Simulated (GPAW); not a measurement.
CoSi₂

The calculation's input:

```
from ase.dft.bandgap import bandgap
from ase.io import write
from ase.spacegroup import crystal
from ase.units import Bohr, GPa
from gpaw import GPAW, PW, setup_paths
from gpaw.elf import elf_from_dft_calculation

setup_paths.insert(0, '.')

# Co 4a
# Si 8c
atoms = crystal(['Co', 'Si'],
                basis=[[0.0, 0.0, 0.0],
                       [0.25, 0.25, 0.75]],
                spacegroup=225, setting=1,  # Fm-3m
                cellpar=[5.356, 5.356, 5.356, 90.0, 90.0, 90.0],
                primitive_cell=True)
atoms.set_initial_magnetic_moments([2.0, 0.0, 0.0])

calc = GPAW(mode=PW(510),
            xc='PBEsol',
            kpts={'size': (5, 5, 5), 'gamma': True},
            occupations={'name': 'fermi-dirac', 'width': 0.01},
            nbands=20,
            convergence={'density': 1e-05, 'energy': 1e-05},
            maxiter=150,
            txt='gpaw.txt')
atoms.calc = calc
energy = atoms.get_potential_energy()
forces = atoms.get_forces()
stress = atoms.get_stress()
calc.write('gs.gpw')
write('result.traj', atoms)
print(f'Energy: {energy:.6f} eV')
print('Forces (eV/A):')
print(forces.round(4))
print('Stress (GPa):', (stress / GPa).round(3))
print('Moments:', calc.get_magnetic_moments().round(3))
print('Fermi level:', round(calc.get_fermi_level(), 4), 'eV')
print(f'Gap: {bandgap(calc)[0]:.4f} eV, direct: {bandgap(calc, direct=True)[0]:.4f} eV')

# fields on the real-space grid
write('density.cube', atoms, data=calc.get_pseudo_density() * Bohr**3)
write('potential.cube', atoms, data=calc.get_electrostatic_potential())
write('spin.cube', atoms, data=(calc.get_pseudo_density(spin=0) - calc.get_pseudo_density(spin=1)) * Bohr**3)
write('elf.cube', atoms, data=elf_from_dft_calculation(calc).data)
```

Launched as:

```sh
gpaw-setup -f PBEsol Co Si
OMP_NUM_THREADS=1 python run.py
```

Below, planes, directions and counts refer to the conventional cell (a = 5.36 Å, b = 5.36 Å, c = 5.36 Å, α = 90.00°, β = 90.00°, γ = 90.00°).

Space group Fm-3m; computed pressure about −5 GPa in this cell; spin-polarised.

Theory: GPAW 26.7.0, Kohn-Sham DFT of a periodic cell, PBEsol, PAW data sets made by gpaw-setup for the functional.

The density is the valence pseudo-density of a PAW calculation; it isn't the true density close to the nuclei.

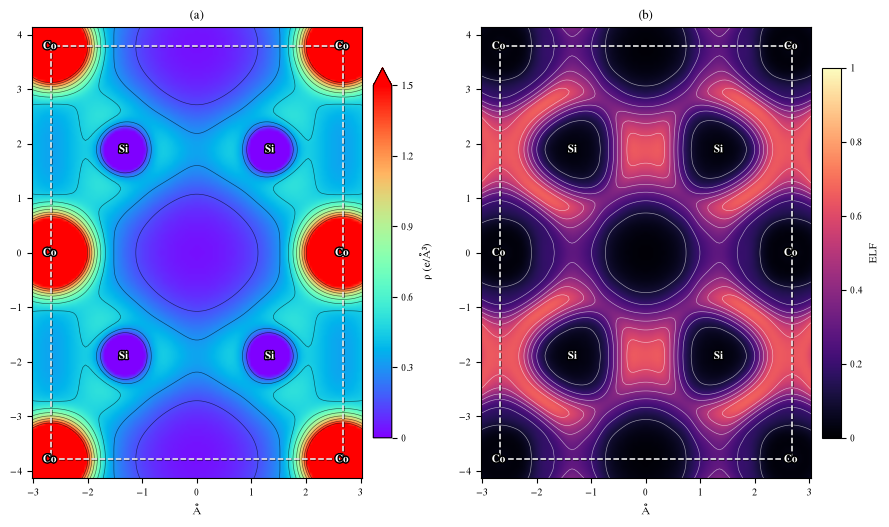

Figure 1. (a) valence pseudo-density; (b) ELF on the (011) plane of the conventional cell.

> What does the map show?

Atoms in the plane: Co and Si.
Co–Si (2.32 Å): ρ at the midpoint is about 0.49 e/Å³; the ELF peaks at about 0.65 between the atoms.
Between the atoms the lowest density in this plane is 0.03 e/Å³.

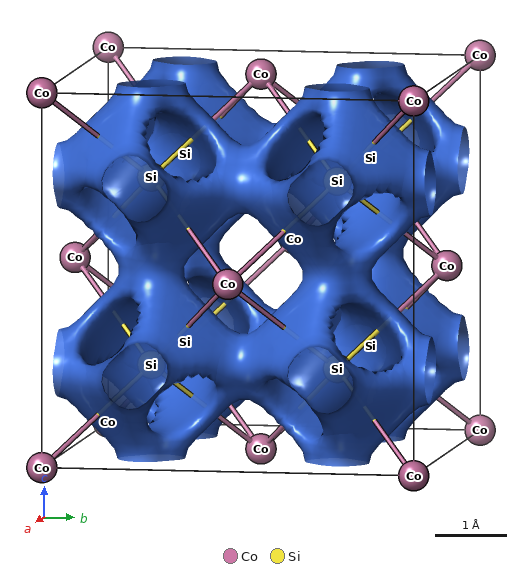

Figure 2. Isosurface of the electron localisation function at 0.55 (blue), seen slightly off an axis. Only the valence region is drawn (cores and ρ < 0.01 e/Å³ removed). Sticks mark near contacts.

> Describe the localisation domains.

The ELF exceeds this value in one network that runs through the whole crystal, counted in one cell of 12 atoms. Any copies at cell faces, edges or corners count once.

Time and hardware: the GPAW run behind this (3 atoms in its input) needed 15 s of wall time on one thread of Arm Neoverse V1. The host was shared with other jobs, which can slow a run.
